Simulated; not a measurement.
## Quasiparticle gap of PbI2 (P-3m1)

Wanted: the gap of PbI2 (P-3m1) with a many-body correction, and the time that it takes.

Program: an electronic-structure code. Level of theory: PBE, then G0W0 on it, plane waves, PAW. Results are calculated unless marked as measured.

## Step 1: The structure

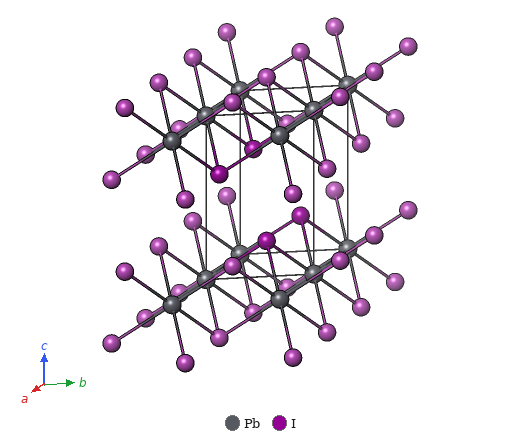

The cell as given, slightly off an axis (lead dark grey, iodine purple). 2×1×1 cells are drawn. Some periodic images of atoms are drawn too.

The cell and positions come from the Crystallography Open Database and are kept as given unless a step says otherwise. Spin-orbit coupling is left out unless a step names it. The default PAW set here is soft_2. Its files were made with PBE.

## Step 2: Bands along the symmetry lines

Levels along a band path and on the mesh show where this functional puts the band edges.

This step: DFT, PBE, plane waves, PAW.

Contents of input.yaml:

```yaml
crystal:
  lattice:
    - [4.555, 0.0, 0.0]
    - [-2.2775, 3.9447457142, 0.0]
    - [0.0, 0.0, 6.977]
  atoms:
    - { symbol: Pb, position: [0.0, 0.0, 0.0] }
    - { symbol: I, position: [0.3333333333, 0.6666666667, 0.265] }
    - { symbol: I, position: [0.6666666667, 0.3333333333, 0.735] }
kpoints:
  mp_grid: { grid: [6, 6, 4] }
  band_path:
    path:
      - [[0.0, 0.0, 0.0], [0.5, 0.0, 0.0], [0.33333333, 0.33333333, 0.0], [0.0, 0.0, 0.0], [0.0, 0.0, 0.5], [0.5, 0.0, 0.5], [0.33333333, 0.33333333, 0.5], [0.0, 0.0, 0.5]]
      - [[0.5, 0.0, 0.5], [0.5, 0.0, 0.0]]
      - [[0.33333333, 0.33333333, 0.5], [0.33333333, 0.33333333, 0.0]]
    npoints: 10
hamiltonian:
  xc: pbe
scf:
  occupations: { method: fermi_dirac, width: 0.02 }
  n_extra_bands: 5
output:
  eigenvalues: true
  write_density: true
  write_potential: true
  elf: true
  volumetric_format: npy
```

Launch:

```bash
$ dft run input.yaml --threads 3 --pin off --max-ram 92160MiB --backend cuda --events-out ev --progress --plain --runs-dir out --devices 1 --max-vram 13GiB  # rebuilt from the run's record
```

Numbers of over 12 decimals in the logs are rounded to 6 here.

Log:

```text
scf.n_extra_bands = 5 over 24 filled bands (N_el = 48.0): the run solves 29 bands
GPUs: using 1 of 1 available (devices: 1).
Engine: dft, x86_64-unknown-linux-gnu
Pseudopotentials: kind: paw
Pseudopotential: Pb, paw, valence charge 14, recommended cutoff 420 eV (normal), Pb.paw
Pseudopotential: I, paw, valence charge 17, recommended cutoff 420 eV (normal), I.paw
Functional definition: PBE
  parameter kappa = 0.804
  parameter beta = 0.066725
  exchange = pbe_x(kappa = kappa, mu = beta*pi^2/3)
  correlation = pbe_c(beta = beta)
device memory: the entry about to start is reckoned to put 1.5 GiB on a device that reports 38.8 GiB free (of which the cap on the GPU budget leaves the run 13.0 GiB)
GPU FFT provider: cuFFT
GPU libraries: cuBLAS 13.8.2, cuFFT 12.4.0, cuSOLVER 12.3.4
Crystal: 3 atoms, lattice volume = 125.365 Å³
Basis set: ecut = 420 eV, 2453 PW (Γ)
Bands: 29, of which v1, the nominal top of the filled ones, is band 24 counted from 1 (23 counted from 0)
Symmetry: 12 space group operations
Space group: P-3m1 (ITA 164), of the structure as read, at distance tolerance 5.0e-5 Å
k-points: 24 of 144
Non-local potential: Pb, projectors of the file, l = 0: 2, l = 1: 2, l = 2: 2, l = 3: 2
Non-local potential: I, projectors of the file, l = 0: 2, l = 1: 2, l = 2: 2, l = 3: 2
PAW form: soft (Blöchl's): semilocal exchange-correlation on the pseudo side does not see the compensation charge
PAW one-centre angular grid: Pb, 590 points (default); XC on 64 Gauss nodes
PAW one-centre angular grid: I, 590 points (default); XC on 64 Gauss nodes
Initial density: superposition of atomic densities (neutral atoms: chi_scale 0, normalization atom), corrected by the library's trained network
Initial wavefunctions: pseudopotential atomic-orbital guess
GPU buffer pool allocated for 49152 grid points (all kernels)
GPU transforms: local potential and band sums: pruned to the plane-wave sphere, on 30×32×48
Functional: x = pbe(κ = 0.804, μ = 0.219515), c = pbe(β = 0.066725)
SCF iter   1: F=—  HF=-26934.181357 eV  |F-HF|=—  |Δ(HF+E_count)|=         —  Δρ=6.03e-4  dr2=3.00e-4  ethr=1.77e-3  ⟨swp⟩=9.4  Hψ=3799  notcnv=0
preconditioner: auto → Resta (q_TF=auto, 2.325 Å⁻¹)  ε∞=2.7  [insulator: Δε(μ)=2.218 eV  Ē_g=13.441 eV  σ=0.020 eV  W_gap=1.00  n_scr=22 (ndim 8)  ℏωp=17.5 eV  f_vac=0.121  D(μ)=0.00/eV (n_scr^D=0)  ε∞_Penn≈2.7]
SCF iter   2: F=—  HF=-26934.181013 eV  |F-HF|=—  |Δ(HF+E_count)|=   3.44e-4  Δρ=3.77e-4  dr2=1.76e-4  ethr=6.25e-7  ⟨swp⟩=3.0  Hψ=1872  notcnv=0  defer=23
SCF iter   3: F=—  HF=-26934.181143 eV  |F-HF|=—  |Δ(HF+E_count)|=   1.29e-4  Δρ=2.30e-4  dr2=4.22e-5  ethr=3.66e-7  ⟨swp⟩=3.0  Hψ=1248  notcnv=0  defer=23
SCF iter   4: F=—  HF=-26934.181348 eV  |F-HF|=—  |Δ(HF+E_count)|=   2.05e-4  Δρ=5.60e-5  dr2=3.05e-6  ethr=8.79e-8  ⟨swp⟩=2.0  Hψ=1312  notcnv=0  defer=23
SCF iter   5: F=—  HF=-26934.181350 eV  |F-HF|=—  |Δ(HF+E_count)|=   2.19e-6  Δρ=3.28e-5  dr2=1.42e-6  ethr=6.35e-9  ⟨swp⟩=3.0  Hψ=1244  notcnv=0  defer=23
SCF iter   6: F=—  HF=-26934.181350 eV  |F-HF|=—  |Δ(HF+E_count)|=   3.17e-7  Δρ=1.04e-5  dr2=1.02e-7  ethr=2.96e-9  ⟨swp⟩=2.0  Hψ=1248  notcnv=0  defer=23
SCF iter   7: F=-26934.181350 eV  HF=-26934.181350 eV  |F-HF|=8.73e-11  |Δ(HF+E_count)|=   3.74e-8  Δρ=1.08e-6  dr2=1.55e-9  ethr=2.08e-10  ⟨swp⟩=7.9  Hψ=2146  notcnv=0
SCF 1 converged in 7 iterations: F = -26934.181350 eV  dr2 = 1.55e-9
  greatest PAW one-centre occupation: 0.999 electrons in one spin orbital (limit 2), on the I atom at site 2 (counted from 0), in its partial waves of l = 2
device memory: the entry about to start is reckoned to put 1.6 GiB on a device that reports 41.8 GiB free (of which the cap on the GPU budget leaves the run 13.0 GiB)
NSCF: frozen V_eff on 93 k-points
SCF converged after 7 iterations
Free energy (F): -26934.181350 eV
Harris-Foulkes:  -26934.181350 eV  (|F-HF|=8.73e-11)
Internal energy: -26934.181350 eV  (E = F + TS)
E sigma→0 (E₀):  -26934.181350 eV
Fermi energy:    6.271632 eV
--- Per-component energies (eV) ---
  E_band       = -870.791516
  E_kinetic    = 664.331155
  E_local      = -5494.362159  (includes V_loc(G=0)·N_el)
  E_nonlocal   = 168.040645
  E_hartree    = 2671.608632
  E_xc         = -477.278430
  E_vxc        = -389.779150  (∫ρ·V_xc dr)
  E_paw        = -20034.835838  (= ΣΔE_a)
  E_vpaw       = -1162.239163  (= ΣTr[D̂ρ^β])
  E_aug_tail   = 0.000029  (compensation charges beyond the density's cutoff)
  E_ewald      = -4431.685384
  E_smearing   = -0.000000  (= −TS)
  E_closure    = 0.000000  (closes the sum)
  Σ components = -26934.181350   (vs F -26934.181350, Δ=0.00e0)
--- Band table (eV; the first three rows and the last of 24) ---
  k-point 0: bands = [... 20 lower, 4.1314, 4.2225, 4.2225, 4.4456, 7.6208, 8.5174, 8.5174, 11.5697, ... 1 higher]
  k-point 1: bands = [... 20 lower, 4.0422, 4.3332, 4.3332, 4.8959, 7.5014, 8.4220, 8.4220, 11.6840, ... 1 higher]
  k-point 2: bands = [... 20 lower, 3.9965, 4.4008, 4.4008, 5.1626, 7.3783, 8.3307, 8.3307, 11.5786, ... 1 higher]
  k-point 23: bands = [... 20 lower, 2.4819, 4.3862, 4.3862, 5.0775, 8.5341, 8.5341, 9.3304, 12.2156, ... 1 higher]
```

Wall time 11 s (1 × NVIDIA H100 80GB HBM3 (shared by 6 runs) with 3 threads of AMD EPYC 7R13 (Zen 3), shared host); peak memory 0.97 GiB; 12 s of CPU time.

Numbers from this step:

```
filled bands         : 24
gap                  : 2.216 eV
valence top at       : A
conduction bottom at : A
least direct gap     : 2.216 eV
```

Over mesh and path the gap is 2.216 eV, direct, at k = (0.000, 0.000, 0.500).

Electronic bands along the path, in eV, zero at the top of the highest nominally filled band:

```csv
point,band 21,band 22,band 23,band 24,band 25,band 26,band 27,band 28
Γ,-1.03,-0.94,-0.94,-0.72,2.46,3.35,3.35,6.41
M,-2.10,-1.58,-0.79,-0.38,2.87,3.70,4.75,5.07
K,-2.33,-1.63,-1.63,-0.70,4.31,4.31,4.59,6.41
Γ,-1.03,-0.94,-0.94,-0.72,2.46,3.35,3.35,6.41
A,-1.17,-0.76,-0.76,0.00,2.22,3.17,3.17,6.42
L,-1.74,-1.35,-1.15,-0.67,3.24,3.74,4.16,5.80
H,-2.68,-0.78,-0.78,-0.09,3.37,3.37,4.17,7.05
A,-1.17,-0.76,-0.76,0.00,2.22,3.17,3.17,6.42
jump to L,-1.74,-1.35,-1.15,-0.67,3.24,3.74,4.16,5.80
M,-2.10,-1.58,-0.79,-0.38,2.87,3.70,4.75,5.07
jump to H,-2.68,-0.78,-0.78,-0.09,3.37,3.37,4.17,7.05
K,-2.33,-1.63,-1.63,-0.70,4.31,4.31,4.59,6.41
```

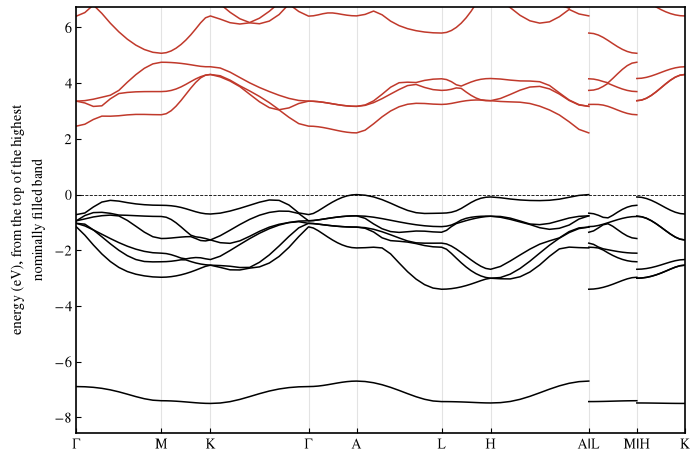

Electronic bands along the path; lines of filled and empty bands in two colours.

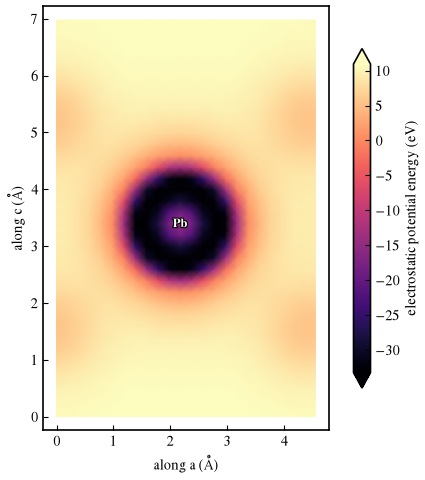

Electrostatic potential energy in the ac plane at fractional y = 0.000, with atoms of Pb within 0.2 Å of it. With pseudopotentials it is smooth inside the atoms' cores, unlike the true potential. The map starts off the cell's origin, so that atoms lie inside it.

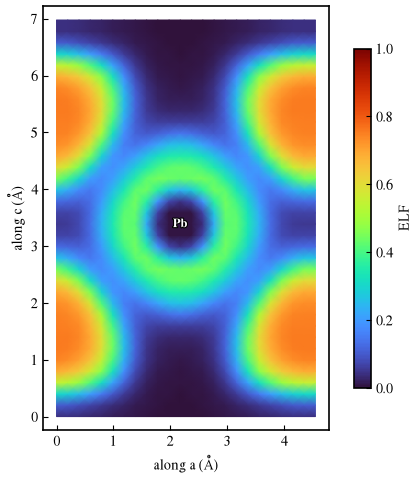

ELF in the ac plane at fractional y = 0.000, with atoms of Pb within 0.2 Å of it. It is the smooth field of the valence electrons, not physical close to the nuclei. The map starts off the cell's origin, so that atoms lie inside it.

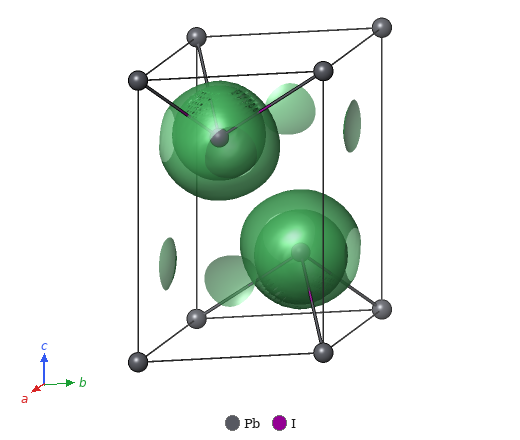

Surface of ELF = 0.71. Bonds to atoms that aren't drawn are left out.

## Step 3: One-shot GW

G0W0 replaces the xc potential by a self-energy built once from the orbitals of the start. Levels are corrected in the window of bands that the input names, at points of the mesh.

This step: G0W0 on PBE, plane waves, PAW.

input.yaml, the sections that differ from step 2:

```yaml
kpoints:
  mp_grid: { grid: [6, 6, 2] }
scf:
  occupations: { method: fixed }
gw:
  n_empty_bands: 805
  ecut_chi: 200.0
  qp_bands: [v2, c2]
  qp_kpoints: band_edges
  screening: { model: contour_deformation }
# crystal, hamiltonian: as in step 2
# output: removed
```

Log:

```text
GPUs: using 1 of 1 available (devices: 1).
[...]
GPU FFT provider: cuFFT
GPU libraries: cuBLAS 13.8.2, cuFFT 12.4.0, cuSOLVER 12.3.4
Crystal: 3 atoms, lattice volume = 125.365 Å³
Basis set: ecut = 420 eV, 2453 PW (Γ)
Bands: 29, of which v1, the nominal top of the filled ones, is band 24 counted from 1 (23 counted from 0)
Symmetry: 12 space group operations
[...]
k-points: 14 of 72
[...]
GPU buffer pool allocated for 49152 grid points (all kernels)
[...]
SCF iter   1: F=—  HF=-26934.180172 eV  |F-HF|=—  |Δ(HF+E_count)|=         —  Δρ=5.95e-4  dr2=2.74e-4  ethr=1.77e-3  ⟨swp⟩=5.0  Hψ=1594  notcnv=0  defer=37
[...]
SCF iter   6: F=-26934.179902 eV  HF=-26934.179902 eV  |F-HF|=7.50e-8  |Δ(HF+E_count)|=   3.35e-7  Δρ=9.52e-6  dr2=7.61e-8  ethr=2.08e-10  ⟨swp⟩=9.4  Hψ=2200  notcnv=0
SCF 1 converged in 6 iterations: F = -26934.179902 eV  dr2 = 7.61e-8
[...]
NSCF: frozen V_eff on 14 k-points, pencils in batches of 32, up to order 116
the band table was solved once the SCF had ended and its energy, with any forces and stress, was formed, with the checks that follow a solve (2125 applications of the Hamiltonian). They found nothing against the state; the energy, forces and stress were not computed again (output.eigenvalues in the input reference)
[...]
NSCF: frozen V_eff on 14 k-points
G₀W₀ screening: q 1/14
[... further progress lines ...]
SCF converged after 6 iterations
Free energy (F): -26934.179902 eV
[...]
Internal energy: -26934.179902 eV  (E = F + TS)
E sigma→0 (E₀):  -26934.179902 eV
Fermi energy:    5.163079 eV
[...]
--- Band table (eV; the first three rows and the last of 14) ---
  k-point 0: bands = [... 20 lower, 4.1318, 4.2229, 4.2229, 4.4461, 7.6211, 8.5177, 8.5177, 11.5702, ... 1 higher]
  k-point 1: bands = [... 20 lower, 3.9969, 4.4013, 4.4013, 5.1631, 7.3786, 8.3310, 8.3310, 11.5788, ... 1 higher]
  k-point 2: bands = [... 20 lower, 3.6884, 4.4149, 4.5206, 4.9283, 7.9828, 8.4197, 8.6833, 11.5457, ... 1 higher]
  k-point 13: bands = [... 20 lower, 2.4822, 4.3867, 4.3867, 5.0779, 8.5345, 8.5345, 9.3305, 12.2158, ... 1 higher]
--- G₀W₀: contour deformation, 7 samples at zero and on the imaginary axis and 1 off it, 72 q-points, 805 empty bands' worth ---
  eigenvalues of the whole cell's RPA ε∞ on this k-mesh (on a slab, of 1 + 4πα/V) = 4.6552, 6.2611, 6.2611; static W/v taken at q = 0 is 0.187983
  bands read: the sum over 829 bands ends inside a degenerate multiplet in 2 slots, whose members it reads at an even weight; the widest, k=0: bands 829 to 830 (counted from 1) at 1/2 each
  gw.qp_kpoints: band_edges: 12 of 14 stored k-points solved, in 1 pass; an edge of the gap read off the rows below is read off those points alone
    valence top: of the k-points left out ik 5 came nearest to being solved in a further pass, in band 24 (counted from 1, as in the quasiparticle table): it holds the edge there only if its correction is more favourable than any solved in that band by at least 0.628 eV; those differ by 0.060 eV
    conduction bottom: of the k-points left out ik 5 came nearest to being solved in a further pass, in band 25 (counted from 1, as in the quasiparticle table): it holds the edge there only if its correction is more favourable than any solved in that band by at least 1.056 eV; those differ by 0.076 eV
    ik  band        ε_KS         Σx   Σc(E_QP)       V_xc       Z   E_QP_lin       E_QP  E_QP is
     0    23      4.2229   -17.3307     1.7932   -14.5222  0.7471     3.1837     3.2076  root
     0    24      4.4461   -17.3332     1.7312   -14.6333  0.7464     3.4558     3.4775  root
     0    25      7.6211    -7.5749    -3.4957   -11.1275  0.7940     7.6780     7.6779  root
     0    26      8.5177    -8.5380    -3.6734   -12.3743  0.7806     8.6811     8.6807  root
     1    23      4.4013   -17.4463     1.7076   -14.7289  0.7505     3.3691     3.3914  root
     1    24      5.1631   -17.2543     0.9577   -15.3454  0.7667     4.1966     4.2119  root
     1    25      7.3786    -7.4350    -3.5020   -10.9899  0.7981     7.4315     7.4315  root
     1    26      8.3310    -8.3270    -3.5672   -12.0476  0.7850     8.4847     8.4844  root
     2    23      4.5206   -17.4386     1.7200   -14.7286  0.7483     3.5086     3.5306  root
     2    24      4.9283   -17.3429     1.1865   -15.1848  0.7613     3.9392     3.9569  root
     2    25      7.9828    -7.8066    -3.5705   -11.4698  0.7907     8.0755     8.0754  root
     2    26      8.4197    -8.4638    -3.6371   -12.2207  0.7838     8.5397     8.5394  root
     3    23      4.2821   -17.3017     1.7803   -14.5078  0.7477     3.2449     3.2686  root
     3    24      4.9425   -16.9738     1.0761   -14.9402  0.7636     3.9684     3.9850  root
     3    25      8.0303    -8.2490    -3.5644   -11.8960  0.7890     8.1129     8.1128  root
     3    26      8.6617    -8.7806    -3.6592   -12.6077  0.7795     8.8300     8.8295  root
     4    23      4.4105   -17.4688     1.7365   -14.7203  0.7494     3.3756     3.3985  root
     4    24      4.8427   -17.0894     1.2294   -14.8798  0.7606     3.8441     3.8626  root
     4    25      8.0385    -7.8833    -3.5770   -11.5501  0.7905     8.1284     8.1282  root
     4    26      8.8471    -8.7283    -3.6896   -12.5937  0.7779     9.0234     9.0230  root
     6    23      4.3780   -17.4412     1.7477   -14.6782  0.7491     3.3395     3.3627  root
     6    24      4.7792   -17.1173     1.3057   -14.8228  0.7592     3.7711     3.7903  root
     6    25      8.0300    -7.7035    -3.5632   -11.3567  0.7912     8.1201     8.1200  root
     6    26      8.8615    -8.6351    -3.6598   -12.4669  0.7790     9.0339     9.0335  root
     7    23      4.0131   -17.1075     1.9308   -14.1493  0.7423     2.9588     2.9857  root
     7    24      4.4964   -17.1126     1.5541   -14.5469  0.7526     3.4624     3.4848  root
     7    25      8.4003    -8.0661    -3.5912   -11.7249  0.7865     8.4681     8.4680  root
     7    26      8.9040    -7.9709    -3.6556   -11.7773  0.7811     9.0552     9.0548  root
     8    23      4.4231   -17.3313     1.7651   -14.5604  0.7477     3.3941     3.4173  root
     8    24      4.8902   -17.0411     1.1559   -14.9109  0.7620     3.8982     3.9160  root
     8    25      8.4958    -8.6772    -3.6203   -12.4009  0.7847     8.5994     8.5992  root
     8    26      8.6866    -8.6771    -3.7610   -12.5893  0.7780     8.8381     8.8377  root
     9    23      4.0847   -16.9871     1.8655   -14.1001  0.7437     3.0369     3.0631  root
     9    24      4.9473   -17.3289     1.1975   -15.1582  0.7615     3.9565     3.9741  root
     9    25      8.3376    -8.2443    -3.6198   -11.9920  0.7858     8.4658     8.4655  root
     9    26      9.0477    -9.1480    -3.8484   -13.1499  0.7728     9.2016     9.2012  root
    10    23      3.9633   -16.8159     1.9027   -13.8933  0.7422     2.9164     2.9433  root
    10    24      4.6805   -16.9207     1.3143   -14.6150  0.7582     3.6694     3.6892  root
    10    25      8.7502    -8.7479    -3.7387   -12.6155  0.7792     8.8793     8.8790  root
    10    26      9.0858    -8.9280    -3.7702   -12.8734  0.7749     9.2615     9.2609  root
    11    23      4.2655   -17.2586     1.8284   -14.4136  0.7458     3.2244     3.2489  root
    11    24      4.8183   -17.1186     1.2410   -14.8962  0.7601     3.8184     3.8370  root
    11    25      8.5285    -8.2113    -3.6388   -11.9598  0.7844     8.6384     8.6382  root
    11    26      8.8949    -8.6088    -3.7520   -12.5112  0.7780     9.0456     9.0453  root
    13    23      4.3867   -17.4043     1.7819   -14.6073  0.7476     3.3479     3.3715  root
    13    24      5.0779   -17.3909     1.1292   -15.2883  0.7630     4.0873     4.1046  root
    13    25      8.5345    -8.0406    -3.6389   -11.8026  0.7851     8.6578     8.6575  root
    13    26      8.5345    -8.0406    -3.6389   -11.8026  0.7851     8.6578     8.6575  root
```

Run time: 95 s. Hardware: 1 × NVIDIA H100 80GB HBM3 (shared by 6 runs) with 3 threads; peak memory 3 GiB.

This step gave:

```yaml
bands_summed: 829
rpa_eps_infinity_on_this_mesh_eigenvalues: 4.655, 6.261, 6.261
plane_waves_in_the_screening_matrix: 797
q_points_in_the_mesh: 72
g0w0_gap_over_the_corrected_points: 3.220 eV
k_of_the_valence_top: 0, 0, -0.5
k_of_the_conduction_bottom: 0, 0, -0.5
starting_gap_on_the_mesh: 2.215 eV
z_at_the_valence_top: 0.7667
z_at_the_conduction_bottom: 0.7981
least_direct_g0w0_gap_over_the_corrected_points: 3.220 eV
```

Over 12 of 14 irreducible mesh points the G0W0 gap is 3.220 eV, direct, at k = (0.000, 0.000, -0.500). The PBE gap of this run on the mesh is 2.215 eV. The two states that bound the G0W0 gap lie that far apart at the start, so the correction of the gap is 3.220 − 2.215 = +1.005 eV. The start of this run differs from the step before in mesh (6×6×4 and 6×6×2).

Labels follow the order of the start: v1 is the top filled band, c1 the lowest empty one; levels that stay degenerate share a row, the window can cut a multiplet, doubted levels are not marked in this list, bands outside the window were not corrected, and the list may be a part of the corrected levels. Levels before and after the correction, in eV, zero at the valence-band top of each column:

```csv
,conduction bottom,valence top
Kohn-Sham,2.22,0.00
G0W0,3.22,0.00
```

```csv
,level,occupation,energy (eV)
Kohn-Sham,(0 0 -0.5) v2,2,-0.762
Kohn-Sham,(0 0 -0.5) v1,2,0.000
Kohn-Sham,(0 0 -0.5) c1,0,2.215
Kohn-Sham,(0 0 -0.5) c2,0,3.168
G0W0,(0 0 -0.5) v2,2,-0.820
G0W0,(0 0 -0.5) v1,2,0.000
G0W0,(0 0 -0.5) c1,0,3.220
G0W0,(0 0 -0.5) c2,0,4.272
```

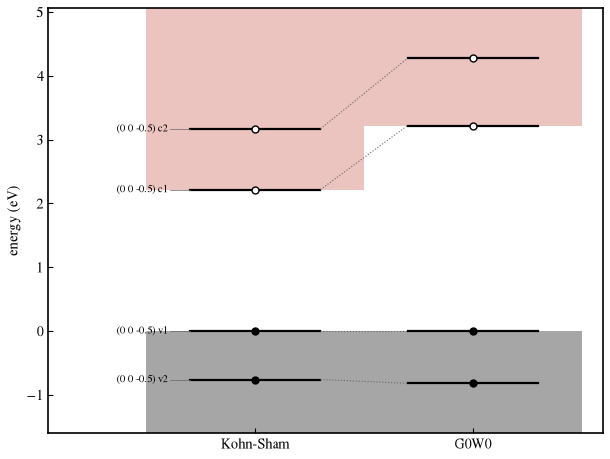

Levels before and after the correction. Shaded: valence and conduction bands. Filled marks are occupied levels, open marks empty ones.

The parts of the quasiparticle energy for the two states that bound the G0W0 gap, in eV on the run's own scale (QP = start + Σx + Σc − Vxc, with Σc at the quasiparticle energy):

```csv
edge,k,band,start,Σx,Σc,Vxc,Z,QP
valence top,"(0.000, 0.000, -0.500)",24,5.163,−17.254,0.958,−15.345,0.767,4.212
conduction bottom,"(0.000, 0.000, -0.500)",25,7.379,−7.435,−3.502,−10.990,0.798,7.431
```

[end of part 1 of 2]

[Paths, hosts, dates, memory and timing lines, banners, echoed tables and standing remarks are left out of the program output.]

[Logs are printed without paths, hosts, clocks, repeated set-up lines and the standing remarks that a program may print on its own settings, such as how far it seeks lower states.]

[Runs of the session that timed out or met a known fault of the program may be left out.]

[Cells called generated may have been cut or substituted from an entry of the Crystallography Open Database or the Materials Project.]

[Hosts, paths, dates, database ids (printed as entryN), source tags and the programs' standing remarks are cut or masked in the printed files.]

[Where an RPA ε∞ is given, it is that of the G0W0 mesh and is not shown converged in it. Names of k-points follow the symmetry that the program found, which can be lower than the space group named. Band edges on a path are those of the sampled points; other points can move an edge, and change direct to indirect where valleys lie close.]

[Hybrid gaps are those of their k-mesh and are not shown converged in it.]
